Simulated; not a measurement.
# I_S in SrAl₂S₄ by LDA and PBEsol

I on an S site (I_S) in SrAl₂S₄ (Cccm), in a supercell of 56 atoms, run with LDA and with PBEsol, both on PBEsol geometries, the first with 1 × 1 × 1 k-points, the second with 2 × 2 × 2 k-points. Chemical potentials are those of the pure elements in each functional. For S that is the S-rich limit. Other conditions shift all charge states alike, by an amount that depends on the compounds of I too. Each panel has its own valence edge at zero. The table lists the levels that lie inside the gap in both.

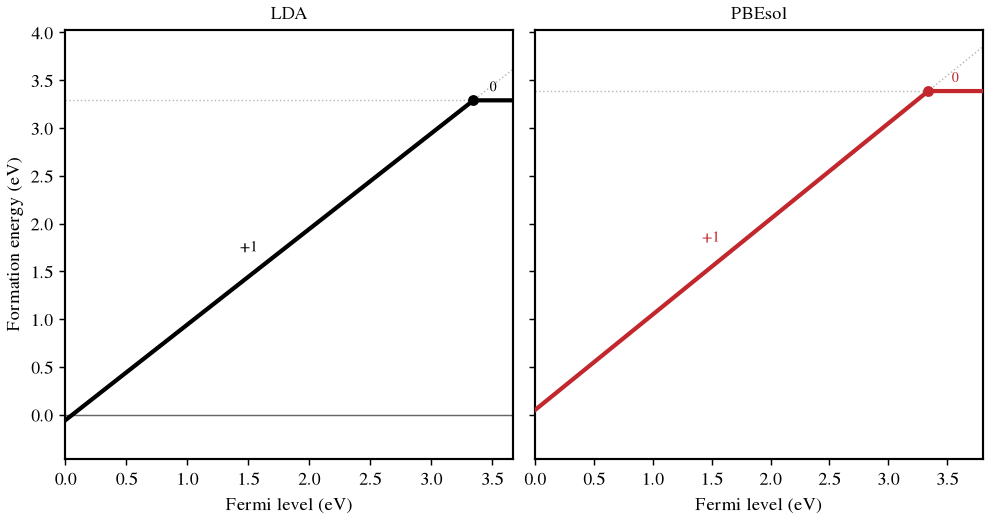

| level above the valence edge (eV) | LDA | PBEsol |
| --- | --- | --- |
| ε(+1/0) | 3.35 | 3.34 |
| gap | 3.67 | 3.80 |

The gap opens from 3.67 eV in LDA to 3.80 eV in PBEsol. Through the gap the lowest state goes +1 → 0 in both. ε(+1/0) moves down by 0.01 eV, counted from each one's valence edge. The k-points differ too, so differences of a tenth of an eV needn't come from the functional. Charge states from +1 to 0 were run. Where a line runs below zero the crystal would take up the defect until the Fermi level has moved. Dotted lines continue the other charge states. The host's structure is taken as given; whether SrAl₂S₄ has it at room conditions isn't tested.

Unless a measurement is named, the values are calculated.

Wall times in the study that this comes from, which may hold more runs than are used here, all on 4 threads of Arm Neoverse V1, shared host:

| run | level | formula | atoms | charge | k-mesh | cutoff | runs | wall time |
| --- | --- | --- | --- | --- | --- | --- | --- | --- |
| relaxation of atoms | PBEsol, spin-polarised | Sr8Al16S31I | 56 | 0 | 1×1×1 | 420 eV | 1 | 5.1 min |
| relaxation of atoms | PBEsol | Sr8Al16S31I | 56 | +1 | 1×1×1 | 420 eV | 1 | 78 s |
| relaxation of atoms | PBEsol | SrAl2S4 | 28 | 0 | 1×1×2 | 420 eV | 1 | 8.7 s |
| SCF and bands | PBEsol | SrAl2S4 | 14 | 0 | 6×6×3 | 420 eV | 2 | 2 min each |
| SCF and fields at the nuclei, from a saved state | PBEsol, spin-polarised | Sr8Al16S31I | 56 | 0 | 2×2×2 | 420 eV | 1 | 3.3 min |
| SCF, from a saved state | PBEsol | Sr8Al16S31I | 56 | +1 | 2×2×2 | 420 eV | 1 | 1.7 min |
| SCF, from a saved state | PBEsol, spin-polarised | Sr8Al16S31I | 56 | 0 | 2×2×2 | 420 eV | 1 | 3.8 min |
| SCF | PBEsol | SrAl2S4 | 28 | 0 | 2×2×4 | 420 eV | 1 | 22 s |
| place-levels (post-processing) | PBEsol | Sr8Al16S31I | 56 | 0 | – | – | 1 | 0.24 s |
| SCF and fields at the nuclei | LDA, spin-polarised | Sr8Al16S31I | 56 | 0 | 1×1×1 | 420 eV | 1 | 59 s |
| SCF | LDA | Sr8Al16S31I | 56 | +1 | 1×1×1 | 420 eV | 1 | 24 s |
| SCF | LDA | SrAl2S4 | 28 | 0 | 1×1×2 | 420 eV | 1 | 6.3 s |
| SCF and bands | LDA | SrAl2S4 | 14 | 0 | 6×6×3 | 420 eV | 1 | 1.8 min |
| place-levels (post-processing) | LDA | Sr8Al16S31I | 56 | 0 | – | – | 1 | 0.18 s |

Each time is that of one step. Some steps read the files of earlier runs, which need not all be listed here.
